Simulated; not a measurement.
**TiCl (doublet): PBE, BLYP, r2SCAN, B97M-V, PBE0, B3LYP, wB97M-V over vertical spin and charge gaps, def2-QZVPP**

Aim: run TiCl (doublet) with these functionals over vertical spin and charge gaps, and hold them against the top wave-function level at the same points.

Computed with an electronic-structure code, Gaussian basis. Level: def2-QZVPP, all electrons in the functionals.

To be run: PBE, BLYP, r2SCAN, B97M-V, PBE0, B3LYP, wB97M-V, at charge 0, doublet; charge 0, quartet; charge 1, singlet; charge 1, triplet.

2 further runs of the same task are left out: 2 set aside as unsound or not needed.

**1. The system**

The geometry is a PBE0/def2-TZVP stationary point (not a proven minimum).

2 atoms, charge 0, spin multiplicity 2.

Atoms are counted from 1 here; the program's logs count them from 0.

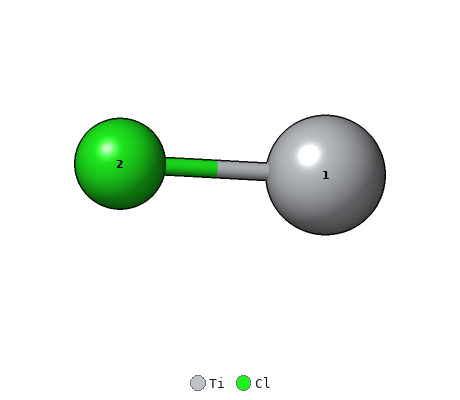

The structure; titanium light grey, chlorine green; atoms are numbered from 1 in the order of the file.

No dispersion term is added; B97M-V, wB97M-V hold VV10 nonlocal correlation. B3LYP takes the VWN-RPA correlation.

The geometry shown and the zero of energy belong to the point charge 0, doublet. The yardstick, UCCSD(T), and other wave-function levels (R restricted, U unrestricted, valence and pair active spaces) come from earlier runs.

**2. PBE, charge 0, doublet**

in.yaml

```yaml
crystal:
  periodic: [false, false, false]
  atoms:
    - {symbol: Ti, position_ang: [0.000000, 0.000000, 0.000000]}
    - {symbol: Cl, position_ang: [0.000000, 0.000000, 2.208423]}
basis:
  gaussian: {orbitals: "def2-QZVPP.json"}
magnetization: {spin_polarized: true, initial_magnetization: 1}
hamiltonian: {xc: {name: PBE}}
output: {orbitals: {seedname: orbitals}}
```

The run is started by

```
dft run in.yaml --threads 2 --pin off --events-out ev --progress --plain --max-ram 24576MiB --backend cuda --devices 0, --max-vram 18GiB
```

Log, cut to the lines that bear on the results:

```text
Functional definition: PBE
  name "PBE"
  cite "Perdew, Burke & Ernzerhof, Phys. Rev. Lett. 77, 3865 (1996) doi:10.1103/PhysRevLett.77.3865"
  parent pbe
[...]
798 factors; their error is unknown
[...]
mean field -35627.05774666 eV, -1309.2702233026 hartree, gradient 3.1e-6 eV, S^2 1.553508; 9 other end points of the search recorded, 0 dependent functions left out
reference -35627.05778573 eV, -1309.2702247385 hartree; 20, 19 occupied and 143, 144 virtual orbitals, 798 factors
Total energy: -35627.05778573 eV, -1309.2702247385 hartree
```

Run time: 20 s. Hardware: 1 × H100 (card shared with other runs) with 2 threads of AMD EPYC 7R13, shared host; peak host memory 0.8 GiB.

From the report: ⟨S²⟩ of the determinant 1.554 (pure doublet: 0.75). The determinant is far from a pure spin state, so its energy mixes those of several spin states (harmless only where they are near-degenerate, as at dissociation).

**3. PBE, charge 0, quartet**

in.yaml, as its differences from that of step 2:

```diff
@@ -7,3 +7,3 @@
   gaussian: {orbitals: "def2-QZVPP.json"}
-magnetization: {spin_polarized: true, initial_magnetization: 1}
+magnetization: {spin_polarized: true, initial_magnetization: 3}
 hamiltonian: {xc: {name: PBE}}
```

Same command.

Log, cut to the lines that bear on the results:

```text
Functional definition: PBE
  name "PBE"
  cite "Perdew, Burke & Ernzerhof, Phys. Rev. Lett. 77, 3865 (1996) doi:10.1103/PhysRevLett.77.3865"
  parent pbe
[...]
798 factors; their error is unknown
[...]
mean field -35627.47518269 eV, -1309.2855637940 hartree, gradient 2.9e-6 eV, S^2 3.756576; 19 other end points of the search recorded, 0 dependent functions left out
reference -35627.47522757 eV, -1309.2855654430 hartree; 21, 18 occupied and 142, 145 virtual orbitals, 798 factors
Total energy: -35627.47522757 eV, -1309.2855654430 hartree
```

Wall time 26 s (1 × H100 (card shared with other runs) with 2 threads of AMD EPYC 7R13, shared host); peak host memory 0.8 GiB.

From the report: ⟨S²⟩ of the determinant 3.757 (pure quartet: 3.75).

From charge 0, doublet: -9.6 kcal/mol.

**4. PBE, charge 1, singlet**

in.yaml, as its differences from that of step 3:

```diff
@@ -7,3 +7,4 @@
   gaussian: {orbitals: "def2-QZVPP.json"}
-magnetization: {spin_polarized: true, initial_magnetization: 3}
+total_charge: 1
+magnetization: {spin_polarized: true, initial_magnetization: 0}
 hamiltonian: {xc: {name: PBE}}
```

The command is unchanged.

Log, cut to the lines that bear on the results:

```text
Functional definition: PBE
  name "PBE"
  cite "Perdew, Burke & Ernzerhof, Phys. Rev. Lett. 77, 3865 (1996) doi:10.1103/PhysRevLett.77.3865"
  parent pbe
[...]
798 factors; their error is unknown
[...]
mean field -35620.05326248 eV, -1309.0128132567 hartree, gradient 7.3e-6 eV, S^2 0.981263; 12 other end points of the search recorded, 0 dependent functions left out
reference -35620.05330305 eV, -1309.0128147478 hartree; 19, 19 occupied and 144, 144 virtual orbitals, 798 factors
Total energy: -35620.05330305 eV, -1309.0128147478 hartree
```

It took 15 s on 1 × H100 (card shared with other runs) with 2 threads of AMD EPYC 7R13, shared host; peak host memory 0.91 GiB.

From the report: ⟨S²⟩ of the determinant 0.981 (pure singlet: 0.00). The determinant is far from a pure spin state, so its energy mixes those of several spin states (harmless only where they are near-degenerate, as at dissociation).

From charge 0, doublet: +161.5 kcal/mol.

**5. PBE, charge 1, triplet**

in.yaml, as its differences from that of step 4:

```diff
@@ -8,3 +8,3 @@
 total_charge: 1
-magnetization: {spin_polarized: true, initial_magnetization: 0}
+magnetization: {spin_polarized: true, initial_magnetization: 2}
 hamiltonian: {xc: {name: PBE}}
```

Same command.

Log, cut to the lines that bear on the results:

```text
Functional definition: PBE
  name "PBE"
  cite "Perdew, Burke & Ernzerhof, Phys. Rev. Lett. 77, 3865 (1996) doi:10.1103/PhysRevLett.77.3865"
  parent pbe
[...]
798 factors; their error is unknown
[...]
mean field -35620.40988248 eV, -1309.0259188002 hartree, gradient 2.0e-6 eV, S^2 2.015808; 18 other end points of the search recorded, 0 dependent functions left out
reference -35620.40992639 eV, -1309.0259204140 hartree; 20, 18 occupied and 143, 145 virtual orbitals, 798 factors
Total energy: -35620.40992639 eV, -1309.0259204140 hartree
```

Wall time 15 s (1 × H100 (card shared with other runs) with 2 threads of AMD EPYC 7R13, shared host); peak host memory 0.82 GiB.

From the report: ⟨S²⟩ of the determinant 2.016 (pure triplet: 2.00).

From charge 0, doublet: +153.3 kcal/mol.

**6. BLYP, charge 0, doublet**

in.yaml

```yaml
crystal:
  periodic: [false, false, false]
  atoms:
    - {symbol: Ti, position_ang: [0.000000, 0.000000, 0.000000]}
    - {symbol: Cl, position_ang: [0.000000, 0.000000, 2.208423]}
basis:
  gaussian: {orbitals: "def2-QZVPP.json"}
magnetization: {spin_polarized: true, initial_magnetization: 1}
hamiltonian: {xc: {name: BLYP}}
```

Launched as before.

Log, cut to the lines that bear on the results:

```text
Functional definition: BLYP
  name "BLYP"
  cite "Becke, Phys. Rev. A 38, 3098 (1988) doi:10.1103/PhysRevA.38.3098"
  cite "Lee, Yang & Parr, Phys. Rev. B 37, 785 (1988) doi:10.1103/PhysRevB.37.785"
[...]
798 factors; their error is unknown
[...]
mean field -35639.14763013 eV, -1309.7145183255 hartree, gradient 7.5e-6 eV, S^2 1.485163; 12 other end points of the search recorded, 0 dependent functions left out
reference -35639.14787732 eV, -1309.7145274095 hartree; 20, 19 occupied and 143, 144 virtual orbitals, 798 factors
Total energy: -35639.14787732 eV, -1309.7145274095 hartree
```

Run time: 18 s. Hardware: 1 × H100 (card shared with other runs) with 2 threads of AMD EPYC 7R13, shared host; peak host memory 0.8 GiB.

From the report: ⟨S²⟩ of the determinant 1.485 (pure doublet: 0.75). The determinant is far from a pure spin state, so its energy mixes those of several spin states (harmless only where they are near-degenerate, as at dissociation).

**7. BLYP, charge 0, quartet**

in.yaml, as its differences from that of step 6:

```diff
@@ -7,3 +7,3 @@
   gaussian: {orbitals: "def2-QZVPP.json"}
-magnetization: {spin_polarized: true, initial_magnetization: 1}
+magnetization: {spin_polarized: true, initial_magnetization: 3}
 hamiltonian: {xc: {name: BLYP}}
```

Launched as before.

Log, cut to the lines that bear on the results:

```text
Functional definition: BLYP
  name "BLYP"
  cite "Becke, Phys. Rev. A 38, 3098 (1988) doi:10.1103/PhysRevA.38.3098"
  cite "Lee, Yang & Parr, Phys. Rev. B 37, 785 (1988) doi:10.1103/PhysRevB.37.785"
[...]
798 factors; their error is unknown
[...]
mean field -35639.44675926 eV, -1309.7255111181 hartree, gradient 1.1e-5 eV, S^2 3.754165; 21 other end points of the search recorded, 0 dependent functions left out
reference -35639.44701448 eV, -1309.7255204972 hartree; 21, 18 occupied and 142, 145 virtual orbitals, 798 factors
Total energy: -35639.44701448 eV, -1309.7255204972 hartree
```

Wall time 27 s (1 × H100 (card shared with other runs) with 2 threads of AMD EPYC 7R13, shared host); peak host memory 0.81 GiB.

From the report: ⟨S²⟩ of the determinant 3.754 (pure quartet: 3.75).

From charge 0, doublet: -6.9 kcal/mol.

**8. BLYP, charge 1, singlet**

in.yaml, as its differences from that of step 7:

```diff
@@ -7,3 +7,4 @@
   gaussian: {orbitals: "def2-QZVPP.json"}
-magnetization: {spin_polarized: true, initial_magnetization: 3}
+total_charge: 1
+magnetization: {spin_polarized: true, initial_magnetization: 0}
 hamiltonian: {xc: {name: BLYP}}
```

The command is unchanged.

Log, cut to the lines that bear on the results:

```text
Functional definition: BLYP
  name "BLYP"
  cite "Becke, Phys. Rev. A 38, 3098 (1988) doi:10.1103/PhysRevA.38.3098"
  cite "Lee, Yang & Parr, Phys. Rev. B 37, 785 (1988) doi:10.1103/PhysRevB.37.785"
[...]
798 factors; their error is unknown
[...]
mean field -35632.21021892 eV, -1309.4595731657 hartree, gradient 1.6e-6 eV, S^2 0.980138; 13 other end points of the search recorded, 0 dependent functions left out
reference -35632.21049103 eV, -1309.4595831655 hartree; 19, 19 occupied and 144, 144 virtual orbitals, 798 factors
Total energy: -35632.21049103 eV, -1309.4595831655 hartree
```

Wall time 23 s (1 × H100 (card shared with other runs) with 2 threads of AMD EPYC 7R13, shared host); peak host memory 0.8 GiB.

From the report: ⟨S²⟩ of the determinant 0.980 (pure singlet: 0.00). The determinant is far from a pure spin state, so its energy mixes those of several spin states (harmless only where they are near-degenerate, as at dissociation).

From charge 0, doublet: +160.0 kcal/mol.

**9. BLYP, charge 1, triplet**

in.yaml, as its differences from that of step 8:

```diff
@@ -8,3 +8,3 @@
 total_charge: 1
-magnetization: {spin_polarized: true, initial_magnetization: 0}
+magnetization: {spin_polarized: true, initial_magnetization: 2}
 hamiltonian: {xc: {name: BLYP}}
```

The command is unchanged.

Log, cut to the lines that bear on the results:

```text
Functional definition: BLYP
  name "BLYP"
  cite "Becke, Phys. Rev. A 38, 3098 (1988) doi:10.1103/PhysRevA.38.3098"
  cite "Lee, Yang & Parr, Phys. Rev. B 37, 785 (1988) doi:10.1103/PhysRevB.37.785"
[...]
798 factors; their error is unknown
[...]
mean field -35632.52857171 eV, -1309.4712724149 hartree, gradient 1.2e-6 eV, S^2 2.010459; 18 other end points of the search recorded, 0 dependent functions left out
reference -35632.52884626 eV, -1309.4712825044 hartree; 20, 18 occupied and 143, 145 virtual orbitals, 798 factors
Total energy: -35632.52884626 eV, -1309.4712825044 hartree
```

Run time: 30 s. Hardware: 1 × H100 (card shared with other runs) with 2 threads of AMD EPYC 7R13, shared host; peak host memory 0.81 GiB.

From the report: ⟨S²⟩ of the determinant 2.010 (pure triplet: 2.00).

From charge 0, doublet: +152.6 kcal/mol.

**10. r2SCAN, charge 0, doublet**

in.yaml

```yaml
crystal:
  periodic: [false, false, false]
  atoms:
    - {symbol: Ti, position_ang: [0.000000, 0.000000, 0.000000]}
    - {symbol: Cl, position_ang: [0.000000, 0.000000, 2.208423]}
basis:
  gaussian: {orbitals: "def2-QZVPP.json"}
magnetization: {spin_polarized: true, initial_magnetization: 1}
hamiltonian: {xc: {name: r2SCAN}}
```

Launched as before.

Log, cut to the lines that bear on the results:

```text
Functional definition: r2SCAN
  name "r2SCAN"
  cite "Furness, Kaplan, Ning, Perdew & Sun, J. Phys. Chem. Lett. 11, 8208 (2020) doi:10.1021/acs.jpclett.0c02405"
  cite "Furness, Kaplan, Ning, Perdew & Sun, J. Phys. Chem. Lett. 11, 9248 (2020) doi:10.1021/acs.jpclett.0c03077"
  parent r2scan
[...]
798 factors; their error is unknown
[...]
mean field -35636.58117213 eV, -1309.6202027337 hartree, gradient 1.3e-5 eV, S^2 1.609686; 17 other end points of the search recorded, 0 dependent functions left out
reference -35636.58119742 eV, -1309.6202036628 hartree; 20, 19 occupied and 143, 144 virtual orbitals, 798 factors
Total energy: -35636.58119742 eV, -1309.6202036628 hartree
```

Run time: 25 s. Hardware: 1 × H100 (card shared with other runs) with 2 threads of AMD EPYC 7R13, shared host; peak host memory 0.83 GiB.

From the report: ⟨S²⟩ of the determinant 1.610 (pure doublet: 0.75). The determinant is far from a pure spin state, so its energy mixes those of several spin states (harmless only where they are near-degenerate, as at dissociation).

**11. r2SCAN, charge 0, quartet**

in.yaml, as its differences from that of step 10:

```diff
@@ -7,3 +7,3 @@
   gaussian: {orbitals: "def2-QZVPP.json"}
-magnetization: {spin_polarized: true, initial_magnetization: 1}
+magnetization: {spin_polarized: true, initial_magnetization: 3}
 hamiltonian: {xc: {name: r2SCAN}}
```

The command is unchanged.

Log, cut to the lines that bear on the results:

```text
Functional definition: r2SCAN
  name "r2SCAN"
  cite "Furness, Kaplan, Ning, Perdew & Sun, J. Phys. Chem. Lett. 11, 8208 (2020) doi:10.1021/acs.jpclett.0c02405"
  cite "Furness, Kaplan, Ning, Perdew & Sun, J. Phys. Chem. Lett. 11, 9248 (2020) doi:10.1021/acs.jpclett.0c03077"
  parent r2scan
[...]
798 factors; their error is unknown
[...]
mean field -35637.16442528 eV, -1309.6416368914 hartree, gradient 6.0e-6 eV, S^2 3.759075; 17 other end points of the search recorded, 0 dependent functions left out
reference -35637.16444778 eV, -1309.6416377183 hartree; 21, 18 occupied and 142, 145 virtual orbitals, 798 factors
Total energy: -35637.16444778 eV, -1309.6416377183 hartree
```

It took 12 s on 1 × H100 (card shared with other runs) with 2 threads of AMD EPYC 7R13, shared host; peak host memory 0.84 GiB.

From the report: ⟨S²⟩ of the determinant 3.759 (pure quartet: 3.75).

From charge 0, doublet: -13.5 kcal/mol.

**12. r2SCAN, charge 1, singlet**

in.yaml, as its differences from that of step 11:

```diff
@@ -7,3 +7,4 @@
   gaussian: {orbitals: "def2-QZVPP.json"}
-magnetization: {spin_polarized: true, initial_magnetization: 3}
+total_charge: 1
+magnetization: {spin_polarized: true, initial_magnetization: 0}
 hamiltonian: {xc: {name: r2SCAN}}
```

Launched as before.

Log, cut to the lines that bear on the results:

```text
Functional definition: r2SCAN
  name "r2SCAN"
  cite "Furness, Kaplan, Ning, Perdew & Sun, J. Phys. Chem. Lett. 11, 8208 (2020) doi:10.1021/acs.jpclett.0c02405"
  cite "Furness, Kaplan, Ning, Perdew & Sun, J. Phys. Chem. Lett. 11, 9248 (2020) doi:10.1021/acs.jpclett.0c03077"
  parent r2scan
[...]
798 factors; their error is unknown
[...]
mean field -35629.53647933 eV, -1309.3613150482 hartree, gradient 6.7e-6 eV, S^2 0.996902; 7 other end points of the search recorded, 0 dependent functions left out
reference -35629.53649463 eV, -1309.3613156102 hartree; 19, 19 occupied and 144, 144 virtual orbitals, 798 factors
Total energy: -35629.53649463 eV, -1309.3613156102 hartree
```

It took 32 s on 1 × H100 (card shared with other runs) with 2 threads of AMD EPYC 7R13, shared host; peak host memory 0.86 GiB.

From the report: ⟨S²⟩ of the determinant 0.997 (pure singlet: 0.00). The determinant is far from a pure spin state, so its energy mixes those of several spin states (harmless only where they are near-degenerate, as at dissociation).

From charge 0, doublet: +162.5 kcal/mol.

**13. r2SCAN, charge 1, triplet**

in.yaml, as its differences from that of step 12:

```diff
@@ -8,3 +8,3 @@
 total_charge: 1
-magnetization: {spin_polarized: true, initial_magnetization: 0}
+magnetization: {spin_polarized: true, initial_magnetization: 2}
 hamiltonian: {xc: {name: r2SCAN}}
```

Launched as before.

Log, cut to the lines that bear on the results:

```text
Functional definition: r2SCAN
  name "r2SCAN"
  cite "Furness, Kaplan, Ning, Perdew & Sun, J. Phys. Chem. Lett. 11, 8208 (2020) doi:10.1021/acs.jpclett.0c02405"
  cite "Furness, Kaplan, Ning, Perdew & Sun, J. Phys. Chem. Lett. 11, 9248 (2020) doi:10.1021/acs.jpclett.0c03077"
  parent r2scan
[...]
798 factors; their error is unknown
[...]
mean field -35630.04959349 eV, -1309.3801716459 hartree, gradient 2.7e-6 eV, S^2 2.009358; 2 other end points of the search recorded, 0 dependent functions left out
reference -35630.04960778 eV, -1309.3801721709 hartree; 20, 18 occupied and 143, 145 virtual orbitals, 798 factors
Total energy: -35630.04960778 eV, -1309.3801721709 hartree
```

Run time: 16 s. Hardware: 1 × H100 (card shared with other runs) with 2 threads of AMD EPYC 7R13, shared host; peak host memory 0.85 GiB.

From the report: ⟨S²⟩ of the determinant 2.009 (pure triplet: 2.00).

From charge 0, doublet: +150.6 kcal/mol.

**14. B97M-V, charge 0, doublet**

in.yaml

```yaml
crystal:
  periodic: [false, false, false]
  atoms:
    - {symbol: Ti, position_ang: [0.000000, 0.000000, 0.000000]}
    - {symbol: Cl, position_ang: [0.000000, 0.000000, 2.208423]}
basis:
  gaussian: {orbitals: "def2-QZVPP.json"}
magnetization: {spin_polarized: true, initial_magnetization: 1}
hamiltonian: {xc: {name: B97M-V}}
```

The command is unchanged.

Log, cut to the lines that bear on the results:

```text
Functional definition: B97M-V
  name "B97M-V"
  cite "Mardirossian & Head-Gordon, J. Chem. Phys. 142, 074111 (2015) doi:10.1063/1.4907719"
  cite "Becke, J. Chem. Phys. 107, 8554 (1997) doi:10.1063/1.475007"
  cite "Vydrov & Van Voorhis, J. Chem. Phys. 133, 244103 (2010) doi:10.1063/1.3521275"
  # Of w^i u^j: cxij and so on, Table III.
[...]
  gx(w, u) = cx00 + cx01*u + cx02*u^2 + (cx10 + cx11*u)*w
[...]
  gos(w, u) = cos00 + cos01*u + cos03*u^3 + cos10*w + cos32*w^3*u^2
[...]
      + integral(e_c_pw_mod_opposite_spin*gos(b97_w_opposite, b97_u_opposite)) + vv10(b, c)
798 factors; their error is unknown
[...]
mean field -35629.06117759 eV, -1309.3438480314 hartree, gradient 6.6e-6 eV, S^2 1.416120; 10 other end points of the search recorded, 0 dependent functions left out
reference -35629.06123501 eV, -1309.3438501415 hartree; 20, 19 occupied and 143, 144 virtual orbitals, 798 factors
Total energy: -35629.06123501 eV, -1309.3438501415 hartree
```

Run time: 54 s. Hardware: 1 × H100 (card shared with other runs) with 2 threads of AMD EPYC 7R13, shared host; peak host memory 0.94 GiB.

From the report: ⟨S²⟩ of the determinant 1.416 (pure doublet: 0.75). The determinant is far from a pure spin state, so its energy mixes those of several spin states (harmless only where they are near-degenerate, as at dissociation).

**15. B97M-V, charge 0, quartet**

in.yaml, as its differences from that of step 14:

```diff
@@ -7,3 +7,3 @@
   gaussian: {orbitals: "def2-QZVPP.json"}
-magnetization: {spin_polarized: true, initial_magnetization: 1}
+magnetization: {spin_polarized: true, initial_magnetization: 3}
 hamiltonian: {xc: {name: B97M-V}}
```

Launched as before.

Log, cut to the lines that bear on the results:

```text
Functional definition: B97M-V
  name "B97M-V"
  cite "Mardirossian & Head-Gordon, J. Chem. Phys. 142, 074111 (2015) doi:10.1063/1.4907719"
  cite "Becke, J. Chem. Phys. 107, 8554 (1997) doi:10.1063/1.475007"
  cite "Vydrov & Van Voorhis, J. Chem. Phys. 133, 244103 (2010) doi:10.1063/1.3521275"
  # Of w^i u^j: cxij and so on, Table III.
[...]
  gx(w, u) = cx00 + cx01*u + cx02*u^2 + (cx10 + cx11*u)*w
[...]
  gos(w, u) = cos00 + cos01*u + cos03*u^3 + cos10*w + cos32*w^3*u^2
[...]
      + integral(e_c_pw_mod_opposite_spin*gos(b97_w_opposite, b97_u_opposite)) + vv10(b, c)
798 factors; their error is unknown
[...]
mean field -35629.74252642 eV, -1309.3688871389 hartree, gradient 2.3e-6 eV, S^2 3.760756; 17 other end points of the search recorded, 0 dependent functions left out
reference -35629.74258941 eV, -1309.3688894537 hartree; 21, 18 occupied and 142, 145 virtual orbitals, 798 factors
Total energy: -35629.74258941 eV, -1309.3688894537 hartree
```

It took 23 s on 1 × H100 (card shared with other runs) with 2 threads of AMD EPYC 7R13, shared host; peak host memory 0.91 GiB.

From the report: ⟨S²⟩ of the determinant 3.761 (pure quartet: 3.75).

From charge 0, doublet: -15.7 kcal/mol.

**16. B97M-V, charge 1, singlet**

in.yaml, as its differences from that of step 15:

```diff
@@ -7,3 +7,4 @@
   gaussian: {orbitals: "def2-QZVPP.json"}
-magnetization: {spin_polarized: true, initial_magnetization: 3}
+total_charge: 1
+magnetization: {spin_polarized: true, initial_magnetization: 0}
 hamiltonian: {xc: {name: B97M-V}}
```

Launched as before.

Log, cut to the lines that bear on the results:

```text
Functional definition: B97M-V
  name "B97M-V"
  cite "Mardirossian & Head-Gordon, J. Chem. Phys. 142, 074111 (2015) doi:10.1063/1.4907719"
  cite "Becke, J. Chem. Phys. 107, 8554 (1997) doi:10.1063/1.475007"
  cite "Vydrov & Van Voorhis, J. Chem. Phys. 133, 244103 (2010) doi:10.1063/1.3521275"
  # Of w^i u^j: cxij and so on, Table III.
[...]
  gx(w, u) = cx00 + cx01*u + cx02*u^2 + (cx10 + cx11*u)*w
[...]
  gos(w, u) = cos00 + cos01*u + cos03*u^3 + cos10*w + cos32*w^3*u^2
[...]
      + integral(e_c_pw_mod_opposite_spin*gos(b97_w_opposite, b97_u_opposite)) + vv10(b, c)
798 factors; their error is unknown
[...]
mean field -35622.05183517 eV, -1309.0862594487 hartree, gradient 1.3e-6 eV, S^2 0.957058; 19 other end points of the search recorded, 0 dependent functions left out
reference -35622.05189076 eV, -1309.0862614916 hartree; 19, 19 occupied and 144, 144 virtual orbitals, 798 factors
Total energy: -35622.05189076 eV, -1309.0862614916 hartree
```

Wall time 1.7 min (1 × H100 (card shared with other runs) with 2 threads of AMD EPYC 7R13, shared host); peak host memory 0.93 GiB.

From the report: ⟨S²⟩ of the determinant 0.957 (pure singlet: 0.00). The determinant is far from a pure spin state, so its energy mixes those of several spin states (harmless only where they are near-degenerate, as at dissociation).

From charge 0, doublet: +161.6 kcal/mol.

(Continued in part 2 of 2.)
